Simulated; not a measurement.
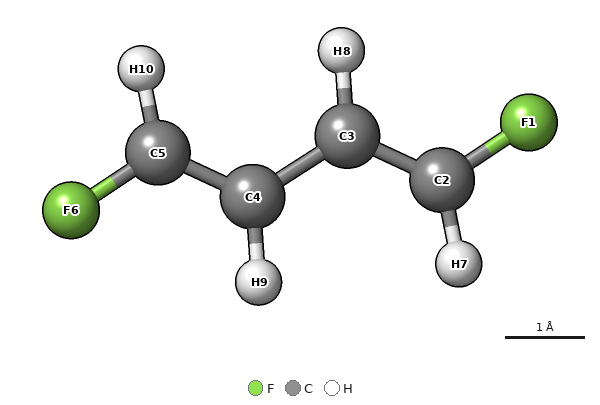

**Figure 1.** The starting structure (ball-and-stick view, seen at a tilt; atoms are numbered from 1 in the order of the input).

**Molecular dynamics of C4H4F2**

C4H4F2, SMILES FC=CC=CF, computed with RKS BLYP/6-31G*.

The geometry comes from this level: PBE0-D4/def2-TZVP. Figures and captions count atoms from 1; the log counts them from 0 in places.

The program's output:
```
Functional definition: BLYP
  name "BLYP"
  cite "Becke, Phys. Rev. A 38, 3098 (1988) doi:10.1103/PhysRevA.38.3098"
  cite "Lee, Yang & Parr, Phys. Rev. B 37, 785 (1988) doi:10.1103/PhysRevB.37.785"
  parameter beta = 0.0042
  parameter a = 0.04918
  parameter b = 0.132
  parameter c = 0.2533
  parameter d = 0.349
  exchange = b88_x(beta = beta)
  correlation = lyp_c(a = a, b = b, c = c, d = d)
1084 factors; their error is unknown
mean field evaluation 1: about -9635.4615 eV, gradient 5.5e1 eV
mean field evaluation 2: about -9625.1576 eV, gradient 8.0e1 eV
mean field evaluation 4: about -9642.7970 eV, gradient 3.1e0 eV
mean field evaluation 8: about -9642.7103 eV, gradient 3.8e-1 eV
mean field evaluation 16: about -9642.7106 eV, gradient 5.4e-5 eV
mean field -9642.71058224 eV, -354.3630778334 hartree, gradient 5.4e-5 eV, S^2 0.000000; 0 other end points of the search recorded, 0 dependent functions left out
the calculation of the forces begins
reference -9642.71082532 eV, -354.3630867663 hartree; 23, 23 occupied and 75, 75 virtual orbitals, 1084 factors
md step     0: t =     0.00 fs  T =   450.0 K  F+E_penalty+E_count = -9642.71058224 eV  E_kin = 0.581670 eV  (28 SCF iters)
these checks for a lower state are left out or cut short: starts, cluster_reference, orbital_swaps, neighbouring_geometries, increment
1084 factors; their error is unknown
mean field -9642.63316943 eV, -354.3602329649 hartree, gradient 1.4e-5 eV, S^2 0.000000; 0 other end points of the search recorded, 0 dependent functions left out
the calculation of the forces begins
reference -9642.63341268 eV, -354.3602419043 hartree; 23, 23 occupied and 75, 75 virtual orbitals, 1084 factors
md step     1: t =     2.00 fs  T =   446.5 K  F+E_penalty+E_count = -9642.63316943 eV  E_kin = 0.577104 eV  (33 SCF iters)
[... from here on the SCF iterations and repeated set-up lines of each step are left out, up to the last step ...]
md step     2: t =     4.00 fs  T =   340.9 K  F+E_penalty+E_count = -9642.53035514 eV  E_kin = 0.440710 eV  (33 SCF iters)
md step     3: t =     6.00 fs  T =   298.3 K  F+E_penalty+E_count = -9642.40995550 eV  E_kin = 0.385533 eV  (32 SCF iters)
md step     4: t =     8.00 fs  T =   226.9 K  F+E_penalty+E_count = -9642.30602495 eV  E_kin = 0.293289 eV  (33 SCF iters)
md step     5: t =    10.00 fs  T =   287.2 K  F+E_penalty+E_count = -9642.39480100 eV  E_kin = 0.371280 eV  (34 SCF iters)
md step     6: t =    12.00 fs  T =   303.1 K  F+E_penalty+E_count = -9642.40008666 eV  E_kin = 0.391761 eV  (33 SCF iters)
md step     7: t =    14.00 fs  T =   332.6 K  F+E_penalty+E_count = -9642.46395789 eV  E_kin = 0.429913 eV  (33 SCF iters)
md step     8: t =    16.00 fs  T =   376.5 K  F+E_penalty+E_count = -9642.52559850 eV  E_kin = 0.486663 eV  (32 SCF iters)
md step     9: t =    18.00 fs  T =   316.5 K  F+E_penalty+E_count = -9642.43018146 eV  E_kin = 0.409131 eV  (33 SCF iters)
md step    10: t =    20.00 fs  T =   347.6 K  F+E_penalty+E_count = -9642.48123170 eV  E_kin = 0.449285 eV  (33 SCF iters)
md step    11: t =    22.00 fs  T =   317.7 K  F+E_penalty+E_count = -9642.38056448 eV  E_kin = 0.410669 eV  (33 SCF iters)
md step    12: t =    24.00 fs  T =   271.2 K  F+E_penalty+E_count = -9642.34563098 eV  E_kin = 0.350600 eV  (33 SCF iters)
md step    13: t =    26.00 fs  T =   337.7 K  F+E_penalty+E_count = -9642.43531192 eV  E_kin = 0.436505 eV  (33 SCF iters)
md step    14: t =    28.00 fs  T =   297.1 K  F+E_penalty+E_count = -9642.34016942 eV  E_kin = 0.384067 eV  (32 SCF iters)
md step    15: t =    30.00 fs  T =   297.5 K  F+E_penalty+E_count = -9642.36868951 eV  E_kin = 0.384594 eV  (32 SCF iters)
md step    16: t =    32.00 fs  T =   282.7 K  F+E_penalty+E_count = -9642.29744520 eV  E_kin = 0.365466 eV  (33 SCF iters)
md step    17: t =    34.00 fs  T =   245.4 K  F+E_penalty+E_count = -9642.23285142 eV  E_kin = 0.317157 eV  (53 SCF iters)
md step    18: t =    36.00 fs  T =   302.1 K  F+E_penalty+E_count = -9642.25597893 eV  E_kin = 0.390469 eV  (33 SCF iters)
md step    19: t =    38.00 fs  T =   240.4 K  F+E_penalty+E_count = -9642.11287696 eV  E_kin = 0.310776 eV  (33 SCF iters)
md step    20: t =    40.00 fs  T =   258.7 K  F+E_penalty+E_count = -9642.18651338 eV  E_kin = 0.334405 eV  (33 SCF iters)
md step    21: t =    42.00 fs  T =   336.5 K  F+E_penalty+E_count = -9642.25477459 eV  E_kin = 0.434981 eV  (32 SCF iters)
md step    22: t =    44.00 fs  T =   361.3 K  F+E_penalty+E_count = -9642.29344702 eV  E_kin = 0.467024 eV  (32 SCF iters)
md step    23: t =    46.00 fs  T =   477.8 K  F+E_penalty+E_count = -9642.42851605 eV  E_kin = 0.617574 eV  (33 SCF iters)
md step    24: t =    48.00 fs  T =   439.0 K  F+E_penalty+E_count = -9642.28017644 eV  E_kin = 0.567488 eV  (32 SCF iters)
md step    25: t =    50.00 fs  T =   371.4 K  F+E_penalty+E_count = -9642.21410566 eV  E_kin = 0.480074 eV  (33 SCF iters)
md step    26: t =    52.00 fs  T =   344.4 K  F+E_penalty+E_count = -9642.11605746 eV  E_kin = 0.445205 eV  (33 SCF iters)
md step    27: t =    54.00 fs  T =   352.2 K  F+E_penalty+E_count = -9642.13711872 eV  E_kin = 0.455251 eV  (33 SCF iters)
md step    28: t =    56.00 fs  T =   489.7 K  F+E_penalty+E_count = -9642.36429785 eV  E_kin = 0.632941 eV  (32 SCF iters)
md step    29: t =    58.00 fs  T =   497.4 K  F+E_penalty+E_count = -9642.39785133 eV  E_kin = 0.642970 eV  (32 SCF iters)
these checks for a lower state are left out or cut short: starts, cluster_reference, orbital_swaps, neighbouring_geometries, increment
1084 factors; their error is unknown
mean field -9642.49242248 eV, -354.3550606101 hartree, gradient 1.4e-5 eV, S^2 0.000000; 0 other end points of the search recorded, 0 dependent functions left out
the calculation of the forces begins
reference -9642.49266677 eV, -354.3550695876 hartree; 23, 23 occupied and 75, 75 virtual orbitals, 1084 factors
1084 factors; their error is unknown
mean field evaluation 256: about -9642.4921 eV, gradient 3.8e-1 eV
mean field -9642.49242248 eV, -354.3550606101 hartree, gradient 1.6e-5 eV, S^2 0.000000; 1 other end points of the search recorded, 0 dependent functions left out
the calculation of the forces begins
reference -9642.49266677 eV, -354.3550695876 hartree; 23, 23 occupied and 75, 75 virtual orbitals, 1084 factors
md step    30: t =    60.00 fs  T =   590.6 K  F+E_penalty+E_count = -9642.49242248 eV  E_kin = 0.763466 eV  (53 SCF iters)
```

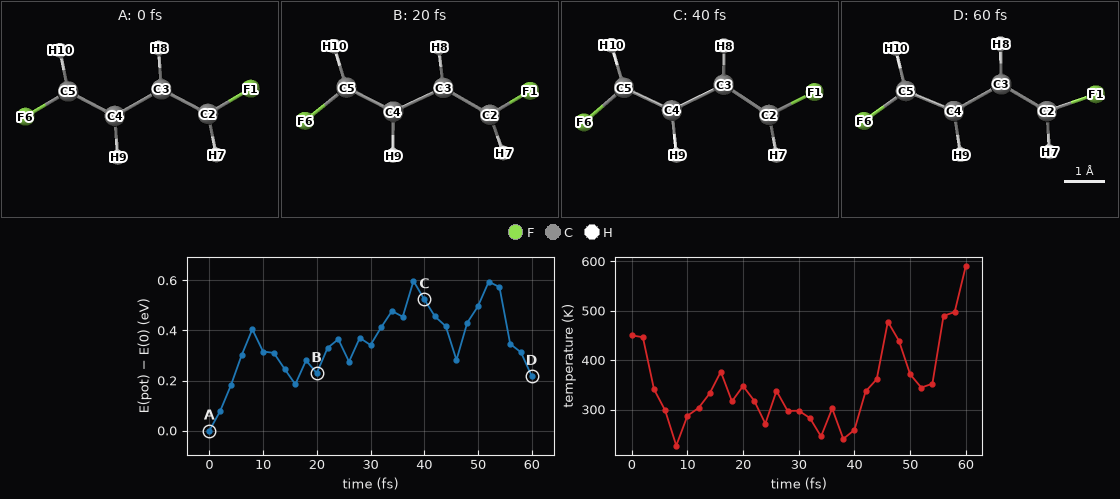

**Figure 2.** Frames of the molecular dynamics (ball-and-stick, seen at a tilt) above the curves, on which the letters mark them. The trajectory kept here has 31 frames over 60 fs. The temperature starts at 450 K, ranges from 227 to 591 K and averages 368 K over the second half. The potential energy ends 0.218 eV above its first value. After an unweighted best fit of the last frame on the first, the root-mean-square displacement is 0.18 Å, and H10 has moved furthest (0.30 Å).

```
Total energy: -9642.49266677 eV, -354.3550695876 hartree
Atom 0 at     0.071106    -2.956212    -0.147883 Å, force    -0.216386     1.297919    -0.029521 eV/Å
Atom 1 at     0.197755    -1.630250     0.250023 Å, force     0.640060    -1.729369     0.570898 eV/Å
Atom 2 at    -0.229877    -0.539588    -0.376814 Å, force    -0.348845     0.794617     0.221900 eV/Å
Atom 3 at     0.058170     0.767041     0.206287 Å, force     0.804627     0.043433     1.828973 eV/Å
Atom 4 at    -0.422664     1.990017    -0.102662 Å, force    -0.866497    -0.892040    -1.241908 eV/Å
Atom 5 at     0.026833     3.127259     0.434483 Å, force     0.322882     0.575766     0.760352 eV/Å
Atom 6 at     0.745249    -1.559900     1.181465 Å, force     0.294887    -0.200210     0.343802 eV/Å
Atom 7 at    -0.819647    -0.633819    -1.253008 Å, force    -0.606179     0.026723    -1.151524 eV/Å
Atom 8 at     0.702997     0.720677     1.149558 Å, force    -0.370960     0.213888    -1.241974 eV/Å
Atom 9 at    -1.230711     2.190700    -0.827609 Å, force     0.346410    -0.130726    -0.060999 eV/Å
Dipole moment:    -0.083282     0.062977    -0.008398 e Å
```

Trajectory as extended XYZ (Å, eV, eV/Å), 10 of the 31 frames kept, from step=0 to step=30:
```
10
Properties=species:S:1:pos:R:3:forces:R:3 step=0 time_fs=0.0 energy=-9642.71058 temperature=450.0
F     0.1134   -2.9693   -0.2841   -0.1498  -1.0787  -0.4388
C     0.3217   -1.7761    0.2766    0.3485  -0.1937   0.5899
C    -0.0988   -0.6548   -0.2942   -0.2279   0.6690  -0.2998
C     0.1156    0.6446    0.2946    0.2283  -0.6690   0.2995
C    -0.3051    1.7658   -0.2759   -0.3486   0.1936  -0.5898
F    -0.0970    2.9590    0.2850    0.1499   1.0787   0.4387
H     0.8561   -1.8447    1.2177    0.1851  -0.0080   0.3288
H    -0.6244   -0.7237   -1.2418   -0.1631  -0.0066  -0.2910
H     0.6415    0.7134    1.2421    0.1628   0.0066   0.2912
H    -0.8398    1.8345   -1.2169   -0.1852   0.0081  -0.3288
10
Properties=species:S:1:pos:R:3:forces:R:3 step=3 time_fs=6.0 energy=-9642.40996 temperature=298.3
F     0.1238   -2.9897   -0.2976    0.5516   1.3775   1.4601
C     0.3515   -1.7341    0.3320   -0.6822  -0.6359  -0.4661
C    -0.1343   -0.6349   -0.2950    0.6481  -1.4147   1.0427
C     0.1216    0.6597    0.2768   -0.1184  -0.0654   0.1736
C    -0.3550    1.7786   -0.2891   -0.3917  -0.1313  -0.2537
F    -0.0629    2.9492    0.2806    0.0607   1.3516   0.2949
H     0.7637   -1.6664    1.3742    0.0620  -0.9228  -0.9483
H    -0.7232   -0.8858   -1.1655   -0.1599   0.6574  -0.6679
H     0.7113    0.7332    1.2336   -0.4110  -0.0239  -0.9275
H    -1.0304    1.8791   -1.1636    0.4409  -0.1925   0.2923
10
Properties=species:S:1:pos:R:3:forces:R:3 step=7 time_fs=14.0 energy=-9642.46396 temperature=332.6
F     0.1417   -2.9699   -0.2797    0.3002   0.9419   1.0281
C     0.3497   -1.7259    0.3679   -0.8814  -1.9032  -1.0368
C    -0.1598   -0.6507   -0.2713   -0.7663  -0.1658  -0.4892
C     0.1026    0.6724    0.2344   -1.0699   0.2914  -1.0824
C    -0.4281    1.8059   -0.2921    0.7828   0.2073   1.0826
F    -0.0107    2.9815    0.3003   -0.4972  -0.0142  -0.5153
H     0.7575   -1.8579    1.3914    0.1433   0.3048  -0.7165
H    -0.8542   -0.8022   -1.1799    1.3070   0.1451   1.1531
H     0.7750    0.7529    1.0688    0.4422   0.2608   0.4877
H    -1.1656    1.9448   -1.0934    0.2393  -0.0680   0.0887
10
Properties=species:S:1:pos:R:3:forces:R:3 step=10 time_fs=20.0 energy=-9642.48123 temperature=347.6
F     0.1582   -2.9395   -0.2425   -0.4165  -2.0995  -0.8222
C     0.3061   -1.7776    0.3691   -0.4124   0.8454  -0.8186
C    -0.1719   -0.6836   -0.2582    0.3626   1.6606   0.8340
C     0.0799    0.6893    0.1830    0.6421  -0.8107   0.8325
C    -0.4548    1.8317   -0.2690    0.5103   0.8889   0.4984
F     0.0066    2.9997    0.3291   -0.4468  -0.2926  -0.5186
H     0.8124   -1.9506    1.2949    0.5146   0.6902   0.8482
H    -0.7558   -0.7191   -1.1593   -0.2731  -0.7660  -0.6349
H     0.8514    0.8173    0.9725   -0.4251   0.0150  -0.2081
H    -1.1839    2.0335   -1.0548   -0.0558  -0.1313  -0.0106
10
Properties=species:S:1:pos:R:3:forces:R:3 step=13 time_fs=26.0 energy=-9642.43531 temperature=337.7
F     0.1690   -2.9484   -0.2298   -0.4668  -2.4115  -0.8667
C     0.2582   -1.7965    0.3774    0.9686   2.1049   0.9334
C    -0.1922   -0.6846   -0.2438   -0.1494   0.3503  -0.8850
C     0.0782    0.6906    0.1290    0.9605   0.2817   1.5189
C    -0.4575    1.8709   -0.2204   -0.6696   0.2220  -1.3286
F     0.0042    3.0149    0.3632    0.0066   0.0260  -0.0716
H     0.8618   -1.8606    1.3030   -0.3360   0.2378  -0.1727
H    -0.6927   -0.8667   -1.2125   -0.0650   0.0580   0.2934
H     0.8895    0.9049    0.8687   -0.4476  -0.6354  -0.0659
H    -1.1682    2.0987   -1.0496    0.1986  -0.2339   0.6449
10
Properties=species:S:1:pos:R:3:forces:R:3 step=17 time_fs=34.0 energy=-9642.23285 temperature=245.4
F     0.1588   -3.0086   -0.2434   -0.1001   1.7092   1.4580
C     0.2209   -1.7348    0.4259    0.9201  -1.2620  -1.0169
C    -0.2262   -0.6597   -0.2592   -0.6167  -0.6843  -1.8972
C     0.0878    0.7157    0.1035   -1.2998   0.7459  -0.4825
C    -0.4668    1.9357   -0.2025    0.6112  -2.0678  -0.1108
F     0.0012    3.0426    0.3976    0.2282   0.5370   0.0855
H     0.8691   -1.7357    1.3341   -0.6007  -0.2634  -0.4992
H    -0.7143   -0.9830   -1.2529    0.3549   0.8899   1.3211
H     0.9126    0.7766    0.7558    1.0803   0.2455   1.3467
H    -1.1933    2.1342   -0.9741   -0.5775   0.1500  -0.2047
10
Properties=species:S:1:pos:R:3:forces:R:3 step=20 time_fs=40.0 energy=-9642.18651 temperature=258.7
F     0.1461   -3.0114   -0.2256   -0.0435   1.9907   1.5161
C     0.2218   -1.7064    0.4283   -0.7388  -1.4688  -3.2308
C    -0.2606   -0.6520   -0.2971    1.3179   0.8786   1.5214
C     0.0910    0.7456    0.1283    0.3908  -0.7137   0.1309
C    -0.4618    1.9481   -0.2328    0.4943  -0.3213   0.9501
F     0.0103    3.0799    0.4268   -0.2768  -0.5369  -0.7761
H     0.7946   -1.7508    1.3353    0.2061   0.0436   0.5242
H    -0.7328   -0.8174   -1.2401   -0.6002  -0.3228  -0.6768
H     1.0220    0.6897    0.7894   -1.3464   0.8369  -0.4330
H    -1.3048    2.1946   -0.9227    0.5965  -0.3863   0.4740
10
Properties=species:S:1:pos:R:3:forces:R:3 step=23 time_fs=46.0 energy=-9642.42852 temperature=477.8
F     0.1333   -2.9786   -0.1836   -0.2768   0.1302   0.1120
C     0.2147   -1.7288    0.3550   -0.1052   0.5957  -0.2585
C    -0.2671   -0.6280   -0.3149    0.8959   0.5920   0.5991
C     0.0797    0.7525    0.1446   -0.0157   0.0810  -0.2551
C    -0.4247    1.9650   -0.2348   -0.5007   0.0025   1.2428
F     0.0168    3.1179    0.4477   -0.2067  -1.0817  -0.9712
H     0.7009   -1.7655    1.3659   -0.2891   0.3181  -0.8694
H    -0.7851   -0.6970   -1.2808    0.0140  -0.4003   0.2067
H     0.9499    0.8386    0.8092   -0.1790  -0.1024   0.2030
H    -1.3597    2.1772   -0.7951    0.6634  -0.1353  -0.0093
10
Properties=species:S:1:pos:R:3:forces:R:3 step=27 time_fs=54.0 energy=-9642.13712 temperature=352.2
F     0.1049   -2.9391   -0.1463   -0.8084  -2.8729  -1.6853
C     0.1942   -1.7239    0.2543    0.9786   3.3224   2.5875
C    -0.2306   -0.5835   -0.3316   -1.5758  -0.1114  -2.0190
C     0.0520    0.7680    0.1602    0.2313  -0.2699   0.3120
C    -0.3981    1.9829   -0.1643   -0.8634  -0.0622  -0.0123
F     0.0233    3.1347    0.4413    0.2340  -0.4159   0.0376
H     0.6546   -1.6915    1.2556    0.2754   0.1702  -0.1415
H    -0.8893   -0.7269   -1.2740    1.0923   0.4484   1.1651
H     0.7323    0.9375    0.9575    1.3515  -0.7405   1.0242
H    -1.2893    2.1404   -0.7094   -0.9156   0.5319  -1.2683
10
Properties=species:S:1:pos:R:3:forces:R:3 step=30 time_fs=60.0 energy=-9642.49242 temperature=590.6
F     0.0711   -2.9562   -0.1479   -0.2164   1.2979  -0.0295
C     0.1978   -1.6302    0.2500    0.6401  -1.7294   0.5709
C    -0.2299   -0.5396   -0.3768   -0.3488   0.7946   0.2219
C     0.0582    0.7670    0.2063    0.8046   0.0434   1.8290
C    -0.4227    1.9900   -0.1027   -0.8665  -0.8920  -1.2419
F     0.0268    3.1273    0.4345    0.3229   0.5758   0.7604
H     0.7452   -1.5599    1.1815    0.2949  -0.2002   0.3438
H    -0.8196   -0.6338   -1.2530   -0.6062   0.0267  -1.1515
H     0.7030    0.7207    1.1496   -0.3710   0.2139  -1.2420
H    -1.2307    2.1907   -0.8276    0.3464  -0.1307  -0.0610
```

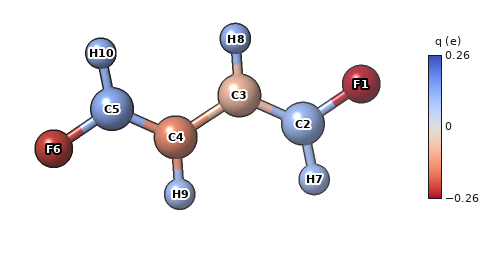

**Figure 3.** Mulliken charges, as the colour of each atom (ball-and-stick view, seen at a tilt; atoms are numbered from 1 in the order of the input). By element: F −0.25 to −0.22, C −0.15 to +0.12 and H +0.11 to +0.12 e.

This output came from the following input.

Input:
```yaml
crystal:
  periodic: [false, false, false]
  atoms:
    - {symbol: F, position_ang: [0.113370, -2.969265, -0.284147]}
    - {symbol: C, position_ang: [0.321662, -1.776052, 0.276580]}
    - {symbol: C, position_ang: [-0.098764, -0.654811, -0.294184]}
    - {symbol: C, position_ang: [0.115610, 0.644576, 0.294607]}
    - {symbol: C, position_ang: [-0.305148, 1.765813, -0.275918]}
    - {symbol: F, position_ang: [-0.097009, 2.958973, 0.284980]}
    - {symbol: H, position_ang: [0.856051, -1.844688, 1.217671]}
    - {symbol: H, position_ang: [-0.624415, -0.723655, -1.241808]}
    - {symbol: H, position_ang: [0.641509, 0.713421, 1.242094]}
    - {symbol: H, position_ang: [-0.839766, 1.834488, -1.216875]}
basis:
  gaussian: {orbitals: "6-31G*"}
hamiltonian: {xc: {name: BLYP}}
md: {timestep: 2 fs, n_steps: 30, ensemble: nvt_langevin, temperature: 500, initial_velocities: maxwell_boltzmann, friction: 0.01, seed: 136}
```

Command:
```bash
dft run in.yaml --threads 4 --pin off --events-out ev --progress --plain --max-ram 10444MiB
```

Key numbers:

| quantity | value |
| --- | --- |
| outcome | finished |
| mean temperature over the second half | 368 K |
| trajectory | 30 steps, 60 fs |
| ensemble | nvt_langevin |
| temperature in the input | 500 K |
| time step | 2 fs |
| potential energy (last step) | −9642.4927 eV |
| SCF solution under orbital rotations (last step) | stable |
| largest force (length of the vector) (last step) | 1.999 eV/Å |
| dipole moment (last step) | 0.50 D |
| hardware | 4 threads of Intel Xeon, 63 GiB of memory available, shared host |
| wall time | 13 s (CPU time 47 s) |
| peak memory | 0.19 GiB |

Remarks:

So short a trajectory is not equilibrated. The logged temperature at the start can lie below the typed one, since it is counted over all degrees of freedom.
